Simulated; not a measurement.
**Electron–phonon renormalisation of the gap of GaAs**

Aim: by how much do lattice vibrations shift the gap of GaAs at 0 K and on heating? The cell was relaxed beforehand at this level; its volume lies 2.7 % under that of the starting entry.

Program: an electronic-structure code. Level of theory: DFT LDA, scalar-relativistic, plane waves, PAW. Results are calculated unless marked as measured.

The experiments to compare with:

For GaAs, zincblende (commercial semi-insulating (001) wafer, relaxed), “Investigation of Radiation Effect on Structural and Optical Properties of GaAs under High-Energy Electron Irradiation” (2022, pmc:9457441) gives, by high-resolution XRD, reciprocal space mapping: lattice constant a (cubic a from (004) reciprocal space maps; peak position was aligned …) 5.653 Å [Peak position aligned to 66.049 deg for all samples, so the value is effectively fixed by …].

For GaAs, zincblende (semi-insulating GaAs(001) reference substrate, 300 K), “Evidence of valence band perturbations in GaAsN/GaAs(001): A combined variable-angle spectroscopic ellipsometry and modulated photoreflectance investigation” (2008, arxiv:0805.2212) gives, by modulated photoreflectance, low-field lineshape fit: band gap (direct gap E0 at Gamma from PR) 1.418 ± 0.005 eV.

### 1. Starting point

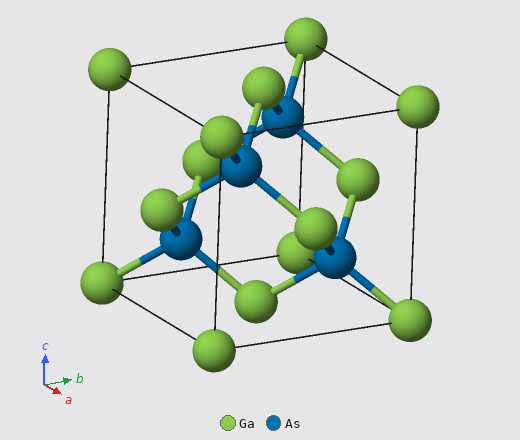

The cell as given, slightly off an axis (gallium green, arsenic blue). This picture shows the conventional cell, with its axes. Bonds to atoms that aren't drawn are left out. Some periodic images of atoms are drawn too.

### 2. Tight relaxation

The runs that follow take small differences, which need a base closer to rest than an ordinary relaxation gives.

Contents of input.yaml:

```yaml
crystal:
  lattice:
    - [0.0, 2.8014017753, 2.8014017753]
    - [2.8014017753, 0.0, 2.8014017753]
    - [2.8014017753, 2.8014017753, 0.0]
  atoms:
    - { symbol: Ga, position: [0.0, 0.0, 0.0] }
    - { symbol: As, position: [0.75, 0.75, 0.75] }
kpoints:
  mp_grid: { grid: [12, 12, 12] }
hamiltonian:
  xc: lda
scf:
  occupations: { method: fixed }
output:
  forces: true
  stress: true
  eigenvalues: true
relax:
  adjacent_minimum: "off"
  f_tol: 0.001
  max_steps: 60
  cell: { stress_tol: 0.01 }
```

Command:

```console
> dft run input.yaml --threads 16 --pin off --max-ram 61440MiB --backend cuda --events-out ev --progress --plain --runs-dir out
```

Numbers of over 12 decimals in the logs are rounded to 6 here.

The log of the run:

```text
Engine: dft, aarch64-unknown-linux-gnu
Pseudopotentials: kind: paw
Pseudopotential: Ga, paw, valence charge 13, recommended cutoff 420 eV (normal), Ga.paw
Pseudopotential: As, paw, valence charge 15, recommended cutoff 420 eV (normal), As.paw
Functional definition: SPW92
  exchange = slater_x
  correlation = pw_c
device memory: the entry about to start is reckoned to put 1.9 GiB on a device that reports 182.5 GiB free
GPU FFT provider: cuFFT
GPU libraries: cuBLAS 13.8.1, cuFFT 12.4.0, cuSOLVER 12.3.2
GPU matrix products: emulated (plane waves: as basis.precision tells), large ones in fixed point in workspaces of 1.00 GiB
Crystal: 2 atoms, lattice volume = 43.970 Å³
Basis set: ecut = 420 eV, 869 PW (Γ)
Bands: 18, of which v1, the nominal top of the filled ones, is band 14 counted from 1 (13 counted from 0)
Symmetry: 24 space group operations
Space group: F-43m (ITA 216), of the structure as read, at distance tolerance 3.5e-5 Å
k-points: 72 of 1728 (time reversal used)
Non-local potential: Ga, projectors of the file, l = 0: 2, l = 1: 2, l = 2: 3, l = 3: 1
Non-local potential: As, projectors of the file, l = 0: 2, l = 1: 2, l = 2: 3, l = 3: 1
PAW form: soft (Blöchl's): semilocal exchange-correlation on the pseudo side does not see the compensation charge
PAW frozen core: Ga, regenerated for the run's functional, and the local potential with it (the file was generated under x = pbe(κ = 0.804, μ = 0.219515), c = pbe(β = 0.066725))
PAW frozen core: As, regenerated for the run's functional, and the local potential with it (the file was generated under x = pbe(κ = 0.804, μ = 0.219515), c = pbe(β = 0.066725))
PAW one-centre angular grid: Ga, 590 points (default); XC on 64 Gauss nodes
PAW one-centre angular grid: As, 590 points (default); XC on 64 Gauss nodes
Initial density: superposition of atomic densities (neutral atoms: chi_scale 0, normalization atom), corrected by the library's trained network
Initial wavefunctions: pseudopotential atomic-orbital guess
GPU buffer pool allocated for 19683 grid points (all kernels)
GPU transforms: local potential and band sums: pruned to the plane-wave sphere, on 25×27×27
Functional: x = slater, c = lda
SCF iter   1: F=—  HF=-8481.300218 eV  |F-HF|=—  |Δ(HF+E_count)|=         —  Δρ=5.42e-3  dr2=7.70e-3  ethr=1.77e-3  ⟨swp⟩=4.6  Hψ=5794  notcnv=0  defer=117
preconditioner: auto → none  [insulator: Δε(μ)=0.462 eV  Ē_g=15.598 eV  n_scr=14 (ndim 8)  ℏωp=23.8 eV  f_vac=0.078  ε∞_Penn≈3.3]
SCF iter   2: F=—  HF=-8481.297570 eV  |F-HF|=—  |Δ(HF+E_count)|=   2.65e-3  Δρ=2.34e-3  dr2=9.52e-4  ethr=2.75e-5  ⟨swp⟩=3.0  Hψ=2990  notcnv=0  defer=136
SCF iter   3: F=—  HF=-8481.297519 eV  |F-HF|=—  |Δ(HF+E_count)|=   5.13e-5  Δρ=7.07e-4  dr2=1.15e-4  ethr=3.40e-6  ⟨swp⟩=2.0  Hψ=1439  notcnv=0  defer=137
SCF iter   4: F=—  HF=-8481.297530 eV  |F-HF|=—  |Δ(HF+E_count)|=   1.12e-5  Δρ=1.50e-4  dr2=7.59e-6  ethr=4.10e-7  ⟨swp⟩=2.8  Hψ=2337  notcnv=0  defer=112
SCF iter   5: F=—  HF=-8481.297563 eV  |F-HF|=—  |Δ(HF+E_count)|=   3.31e-5  Δρ=1.97e-5  dr2=1.05e-7  ethr=2.71e-8  ⟨swp⟩=2.0  Hψ=1955  notcnv=0
SCF iter   6: F=-8481.297563 eV  HF=-8481.297563 eV  |F-HF|=2.65e-8  |Δ(HF+E_count)|=   3.25e-8  Δρ=6.66e-6  dr2=1.19e-8  ethr=3.57e-10  ⟨swp⟩=6.0  Hψ=6253  notcnv=0
SCF 1 converged in 6 iterations: F = -8481.297563 eV  dr2 = 1.19e-8
  greatest PAW one-centre occupation: 0.999 electrons in one spin orbital (limit 2), on the As atom at site 1 (counted from 0), in its partial waves of l = 2
relax step   1: F+E_penalty+E_count = -8481.29756292 eV  Δ(F+E_penalty+E_count) = +0.000e0 eV  max|allowed force component| = 1.203e-16 eV/Å  Δτ_max = 0.0000 Å  P = +0.017 GPa  Ω = 43.970 Å³  (6 SCF iters, dr2 threshold 1.00e-7 eV, accepted)
device memory: the entry about to start is reckoned to put 1.9 GiB on a device that reports 182.5 GiB free
GPU FFT provider: cuFFT
GPU libraries: cuBLAS 13.8.1, cuFFT 12.4.0, cuSOLVER 12.3.2
GPU matrix products: emulated (plane waves: as basis.precision tells), large ones in fixed point in workspaces of 1.00 GiB
Crystal: 2 atoms, lattice volume = 43.978 Å³
Initial density: handed on by an earlier stage of this run
Initial wavefunctions: those handed on with the density
GPU buffer pool allocated for 19683 grid points (all kernels)
GPU transforms: local potential and band sums: pruned to the plane-wave sphere, on 25×27×27
iter 1 solved again at ethr=2.00e-10 eV; its pass at ethr=3.10e-3 eV (dr2=5.60e-8 eV) is discarded
SCF iter   1: F=—  HF=-8481.297562 eV  |F-HF|=—  |Δ(HF+E_count)|=         —  Δρ=9.19e-6  dr2=5.62e-8  ethr=2.00e-10  ⟨swp⟩=2.0  Hψ=6488  notcnv=0
preconditioner: auto → none  [insulator: Δε(μ)=0.487 eV  Ē_g=15.593 eV  n_scr=14 (ndim 8)  ℏωp=23.8 eV  f_vac=0.068  ε∞_Penn≈3.3]
SCF iter   2: F=—  HF=-8481.297562 eV  |F-HF|=—  |Δ(HF+E_count)|=   2.35e-8  Δρ=4.20e-6  dr2=7.16e-9  ethr=2.00e-10  ⟨swp⟩=2.0  Hψ=2304  notcnv=0
SCF iter   3: F=—  HF=-8481.297562 eV  |F-HF|=—  |Δ(HF+E_count)|=  3.71e-10  Δρ=1.89e-6  dr2=1.31e-9  ethr=2.56e-11  ⟨swp⟩=2.6  Hψ=2108  notcnv=0
SCF iter   4: F=-8481.297562 eV  HF=-8481.297562 eV  |F-HF|=6.00e-11  |Δ(HF+E_count)|=  3.46e-10  Δρ=3.20e-7  dr2=3.76e-11  ethr=2.68e-12  ⟨swp⟩=4.7  Hψ=5111  notcnv=0
SCF 2 converged in 4 iterations: F = -8481.297562 eV  dr2 = 3.76e-11
relax step   2: F+E_penalty+E_count = -8481.29756191 eV  Δ(F+E_penalty+E_count) = +1.016e-6 eV  max|allowed force component| = 5.609e-17 eV/Å  Δτ_max = 0.0000 Å  P = +0.003 GPa  Ω = 43.978 Å³  energy of the carried Pulay correction = -1.562e-6 eV  (4 SCF iters, dr2 threshold 7.49e-10 eV, accepted)
device memory: the entry about to start is reckoned to put 1.9 GiB on a device that reports 182.5 GiB free
GPU FFT provider: cuFFT
GPU libraries: cuBLAS 13.8.1, cuFFT 12.4.0, cuSOLVER 12.3.2
GPU matrix products: emulated (plane waves: as basis.precision tells), large ones in fixed point in workspaces of 1.00 GiB
Initial wavefunctions: pseudopotential atomic-orbital guess (no wavefunctions were taken with the density)
GPU buffer pool allocated for 19683 grid points (all kernels)
GPU transforms: local potential and band sums: pruned to the plane-wave sphere, on 25×27×27
iter 1 solved again at ethr=1.70e-7 eV; its pass at ethr=3.10e-3 eV (dr2=4.77e-5 eV) is discarded
SCF iter   1: F=—  HF=-8481.297478 eV  |F-HF|=—  |Δ(HF+E_count)|=         —  Δρ=5.41e-7  dr2=5.25e-11  ethr=1.70e-7  ⟨swp⟩=2.0  Hψ=8627  notcnv=0  defer=133
eigensolver tolerance schedule: the retry pair's looser diagonalisation over-reported the residual by 907400.11 of it (diagonalisation noise at an unbounded share of the residual, at the tolerance the schedule requests for it); recorded, not acted on — ethr = c·dr2/N_el stays at c = 1.0e-1
SCF iter   2: F=—  HF=-8481.297562 eV  |F-HF|=—  |Δ(HF+E_count)|=   8.40e-5  Δρ=3.56e-7  dr2=2.92e-11  ethr=1.88e-13 (applied; sched 1.00e-12)  ⟨swp⟩=3.4  Hψ=3408  notcnv=0  defer=18
SCF iter   3: F=—  HF=-8481.297562 eV  |F-HF|=—  |Δ(HF+E_count)|=  8.91e-11  Δρ=2.44e-7  dr2=1.29e-11  ethr=1.04e-13 (applied; sched 1.00e-12)  ⟨swp⟩=2.0  Hψ=2304  notcnv=0  defer=18
SCF iter   4: F=—  HF=-8481.297562 eV  |F-HF|=—  |Δ(HF+E_count)|=  2.55e-11  Δρ=6.46e-8  dr2=1.02e-12  ethr=4.61e-14 (applied; sched 1.00e-12)  ⟨swp⟩=2.0  Hψ=2225  notcnv=0  defer=18
SCF iter   5: F=-8481.297562 eV  HF=-8481.297562 eV  |F-HF|=0.00e0  |Δ(HF+E_count)|=  5.46e-12  Δρ=3.66e-8  dr2=2.71e-13  ethr=1.00e-12  ⟨swp⟩=7.1  Hψ=6361  notcnv=0
SCF 3 converged in 5 iterations: F = -8481.297562 eV  dr2 = 2.71e-13
relax step   3: F+E_penalty+E_count = -8481.29756191 eV  Δ(F+E_penalty+E_count) = -1.219e-10 eV  max|allowed force component| = 3.527e-17 eV/Å  Δτ_max = 0.0000 Å  P = +0.004 GPa  Ω = 43.978 Å³  stress off target by 3.51e-3 GPa  SCF on the basis re-selected at this cell (its energy is not comparable with the rows above)  (5 SCF iters)
basis re-selected at this cell: Δ(F+E_penalty+E_count) = -1.219e-10 eV, ΔP = +0.000 GPa vs the last step (what re-selecting the basis moved, of the pressure what is left beyond the Pulay correction that the steps carried, after the strain that the cell walked since its last selection, with what the two solves' SCF thresholds leave and, on support functions, any second-order correction that the steps lacked; it is no  [...]
SCF converged after 5 iterations
Free energy (F): -8481.297562 eV
Harris-Foulkes:  -8481.297562 eV  (|F-HF|=0.00e0)
Internal energy: -8481.297562 eV  (E = F + TS)
E sigma→0 (E₀):  -8481.297562 eV
Fermi energy:    8.239658 eV
--- Per-component energies (eV) ---
  E_band       = -314.994894
  E_kinetic    = 220.941236
  E_local      = -3887.562137  (includes V_loc(G=0)·N_el)
  E_nonlocal   = -238.592383
  E_hartree    = 1958.146630
  E_xc         = -148.330548
  E_vxc        = -138.917127  (∫ρ·V_xc dr)
  E_paw        = -3666.629645  (= ΣΔE_a)
  E_vpaw       = -187.157606  (= ΣTr[D̂ρ^β])
  E_aug_tail   = -0.000107  (compensation charges beyond the density's cutoff)
  E_ewald      = -2723.074319
  E_core_change = 3.803710  (= ΣΔE_core)
  E_smearing   = -0.000000  (= −TS)
  E_closure    = 0.000000  (closes the sum)
  Σ components = -8481.297562   (vs F -8481.297562, Δ=0.00e0)
--- Forces (eV/Å), atoms counted from 1 ---
  atom   1  Ga    -0.00000000     0.00000000     0.00000000
  atom   2  As     0.00000000     0.00000000    -0.00000000
  max |Σ_I F_I| component: 5.90e-17 eV/Å
--- Stress (GPa, compression-positive) ---
        0.003512       0.000000       0.000000
        0.000000       0.003512       0.000000
        0.000000       0.000000       0.003512
  P = ⅓ Tr σ = 0.0035 GPa (0.035 kbar)
--- Band table (eV; the first three rows and the last of 72) ---
  k-point 0: bands = [... 10 lower, -4.7391, 8.2397, 8.2397, 8.2397, 8.7268, 11.9351, 11.9351, 11.9351]
  k-point 1: bands = [... 10 lower, -4.6541, 6.9865, 8.1203, 8.1203, 9.5858, 12.0890, 12.1103, 12.1103]
  k-point 2: bands = [... 10 lower, -4.4066, 5.4511, 7.8415, 7.8415, 9.8356, 12.4995, 12.4995, 12.9000]
  k-point 71: bands = [... 10 lower, -2.0646, 1.4382, 4.5566, 4.7474, 12.8932, 12.9016, 13.6284, 14.2086]
--- Relaxed structure (2 steps of the walk, 2 accepted, 1 SCFs on fresh bases) ---
  F+E_penalty+E_count = -8481.29756191 eV   max|allowed force component| = 3.527e-17 eV/Å   (the final SCF, on the basis selected at the relaxed cell)
  cell:  # Å, volume = 43.9782 Å³
    - [0, 2.801576, 2.801576]
    - [2.801576, 0, 2.801576]
    - [2.801576, 2.801576, 0]
  atoms:
    - { symbol: Ga, position: [0, 0, 0] }
    - { symbol: As, position: [0.750000, 0.750000, 0.750000] }
```

The job ended after 2.8 s (1 × NVIDIA GB200 with 16 threads of Arm Neoverse V2, shared host; peak memory 1 GiB; 4.6 s of CPU time).

Little changed from the start: no atom moved by 0.005 Å and no cell edge by 0.1 %.

Numbers from this step:

```yaml
free_energy: -8481.2976 eV
pressure: 0.003512 GPa
energy_per_atom: -4240.6488 eV
volume_per_atom: 21.99 Å³
vbm_k: 0, 0, 0
cbm_k: 0, 0, 0
gap_on_the_ground_state_mesh: 0.4872 eV
direct_gap_on_the_ground_state_mesh: 0.4872 eV
```

### 3. Curvature at the band edges

Central differences along 13 directions give the curvature at each extremum. Two step lengths are used, which the caption names.

Contents of input.yaml:

```yaml
crystal:
  lattice:
    - [0.0, 2.8015756274, 2.8015756274]
    - [2.8015756274, 0.0, 2.8015756274]
    - [2.8015756274, 2.8015756274, 0.0]
  atoms:
    - { symbol: Ga, position: [0.0, 0.0, 0.0] }
    - { symbol: As, position: [0.75, 0.75, 0.75] }
kpoints:
  mp_grid: { grid: [12, 12, 12] }
hamiltonian:
  xc: lda
scf:
  occupations: { method: gaussian, width: 0.01 }
  n_extra_bands: 8
output:
  eigenvalues: true
  eigenstates:
    kpoints:
      - [0.0, 0.0, 0.0]
      - [0.0, 0.003567077, 0.003567077]
      - [0.003567077, 0.0, 0.003567077]
      - [0.003567077, 0.003567077, 0.0]
      - [0.002522304, 0.002522304, 0.005044608]
      - [-0.002522304, 0.002522304, 0.0]
      - [0.002522304, 0.005044608, 0.002522304]
      - [-0.002522304, 0.0, 0.002522304]
      [... 204 more points cut here ...]
checkpoint:
  read: start.run
  write: ck
  compress: false
  write_wavefunctions: false
  write_every: 100000
```

The log of the run:

```text
[...]
GPU FFT provider: cuFFT
GPU libraries: cuBLAS 13.8.1, cuFFT 12.4.0, cuSOLVER 12.3.2
[...]
Crystal: 2 atoms, lattice volume = 43.978 Å³
Basis set: ecut = 420 eV, 869 PW (Γ)
Bands: 22, of which v1, the nominal top of the filled ones, is band 14 counted from 1 (13 counted from 0)
Symmetry: 24 space group operations
[...]
k-points: 72 of 1728 (time reversal used)
[...]
GPU buffer pool allocated for 19683 grid points (all kernels)
[...]
SCF iter   3: F=-8481.297562 eV  HF=-8481.297562 eV  |F-HF|=7.46e-11  |Δ(HF+E_count)|=  1.56e-10  Δρ=5.02e-7  dr2=6.23e-11  ethr=1.00e-12  ⟨swp⟩=1.0  Hψ=4455  notcnv=0
SCF 1 converged in 3 iterations: F = -8481.297562 eV  dr2 = 6.23e-11
[...]
NSCF: frozen V_eff on 212 k-points, pencils in batches of 32, up to order 104
SCF converged after 3 iterations
Free energy (F): -8481.297562 eV
[...]
Internal energy: -8481.297562 eV  (E = F + TS)
E sigma→0 (E₀):  -8481.297562 eV
Fermi energy:    8.483360 eV
[...]
--- Band table (eV; the first three rows and the last of 72) ---
  k-point 0: bands = [... 10 lower, -4.7391, 8.2397, 8.2397, 8.2397, 8.7268, 11.9351, 11.9351, 11.9351, ... 4 higher]
  k-point 1: bands = [... 10 lower, -4.6541, 6.9865, 8.1203, 8.1203, 9.5858, 12.0890, 12.1103, 12.1103, ... 4 higher]
  k-point 2: bands = [... 10 lower, -4.4066, 5.4511, 7.8415, 7.8415, 9.8356, 12.4995, 12.4995, 12.9000, ... 4 higher]
  k-point 71: bands = [... 10 lower, -2.0646, 1.4382, 4.5566, 4.7474, 12.8932, 12.9016, 13.6284, 14.2086, ... 4 higher]
```

The job ended after 1.6 s (1 × NVIDIA GB200 with 16 threads; peak memory 1 GiB; 2.9 s of CPU time).

Reading the cycles: dr2 is the Hartree energy of the density residual (eV), the measure of convergence; HF is the Harris–Foulkes estimate of the energy, which meets the free energy F at convergence.

This step gave:

* gap: 0.4872 eV
* least direct gap at the extrema: 0.4872 eV

Principal masses from central differences at 0.008 and 0.03 1/Å; none where several bands meet, where no mass tensor could be fitted or where the gap at the point is too small for a parabola. Band extrema:

```
      band          point  k1      k2      k3  valleys in the zone  degeneracy  E - E_VBM (eV)  direct gap there (eV)  m1 (m_e)  m2 (m_e)  m3 (m_e)  DOS mass of one valley (m_e)  conductivity mass (m_e)  non-parabolicity (1/eV)
conduction        (0,0,0)   0       0       0                    1           1          0.4872                 0.4872    0.0282    0.0282    0.0282                        0.0282                   0.0282                        2
conduction     (0,0,-0.5)   0       0    -0.5                    4           1          0.9237                  2.109    0.0985    0.0985      1.73                         0.256                    0.144                     0.46
conduction  (0,0.43,0.43)   0  0.4313  0.4313                    6           1           1.266                  3.964     0.213     0.213      1.18                         0.376                    0.292                        -
   valence        (0,0,0)   0       0       0                    1           3               0                 0.4872         -         -         -                             -                        -                        -
```

Cartesian directions of the cell. Directional masses, by row:

| band | point | branch from the edge | offset from the edge (eV) | m along 100 (m_e) | m along 010 (m_e) | m along 001 (m_e) | m along 110 (m_e) | m along 101 (m_e) | m along 011 (m_e) | m along 111 (m_e) |
| --- | --- | --- | --- | --- | --- | --- | --- | --- | --- | --- |
| conduction | (0,0,0) | 1 | 0 | 0.0282 | 0.0282 | 0.0282 | 0.0282 | 0.0282 | 0.0282 | 0.0283 |
| conduction | (0,0,-0.5) | 1 | 0 | 0.144 | 0.144 | 0.144 | 0.265 | 0.0985 | 0.0985 | 0.11 |
| conduction | (0,0.43,0.43) | 1 | 0 | 1.17 | 0.213 | 0.213 | 0.36 | 0.36 | 0.213 | 0.293 |
| valence | (0,0,0) | 1 | 0 | 0.331 | 0.331 | 0.331 | 2.4 | 2.4 | 2.4 | 0.781 |
| valence | (0,0,0) | 2 | 0 | 0.331 | 0.331 | 0.331 | 0.331 | 0.331 | 0.331 | 0.781 |
| valence | (0,0,0) | 3 | 0 | 0.0281 | 0.0281 | 0.0281 | 0.0262 | 0.0262 | 0.0262 | 0.0257 |

The refined gap is 0.487 eV, within a few meV of the value on the ground-state mesh. The valence top is threefold here, which spin–orbit coupling would split.

(Continued in part 2 of 5.)

[Launcher and loader lines and one remark on files are left out of these logs.]

[Logs are printed without paths, hosts, clocks, repeated set-up lines and the standing remarks that a program may print on its own settings, such as how far it seeks lower states.]

[Hosts, paths, dates, database ids (printed as entryN), source tags and the programs' standing remarks are cut or masked in the printed files.]
